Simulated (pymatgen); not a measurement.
# MnGe: X-ray and neutron lines compared

MnGe, cubic, space group P2₁3 (No. 198), with a = 4.725 Å (computed by DFT). The two patterns below are simulations from the same structure, for Cu Kα radiation (1.5418 Å) and neutrons of 1.622 Å (without magnetic scattering). The axis Q = 4π sin θ/λ doesn’t depend on the wavelength, so lines of the same planes stand at the same place.

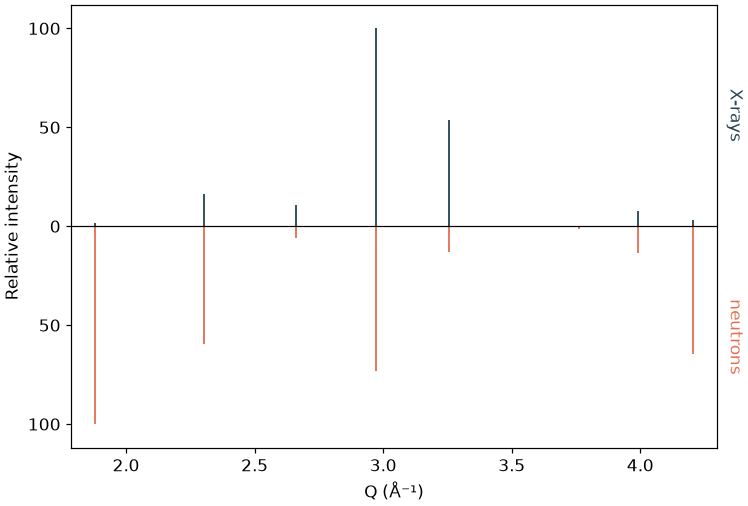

In the range that both cover, (210) (d = 2.113 Å) is the strongest line with X-rays and (110) (d = 3.341 Å) with neutrons. (110) goes from 2 % with X-rays to 100 % with neutrons. (211) goes from 54 % with X-rays to 13 % with neutrons. X-rays scatter from electrons, so Ge with 32 of them outweighs Mn with 25, and the atoms' scattering falls off towards high Q. Neutrons scatter from nuclei, without such a fall-off, and with scattering lengths that have nothing to do with the number of electrons: 8.2 fm for Ge and −3.7 fm for Mn. The negative sign of Mn means a phase opposite to that of the other nuclei. Both patterns are scaled to their strongest line in the range shown; lines under about 1 % are missing.

Measured cost of the runs behind these results (pymatgen, MnGe), all on 1 thread of Arm Neoverse V1, shared host:

| run | wall time |
| --- | --- |
| X-ray powder pattern | 1.7 s |
| neutron powder pattern | 1.5 s |
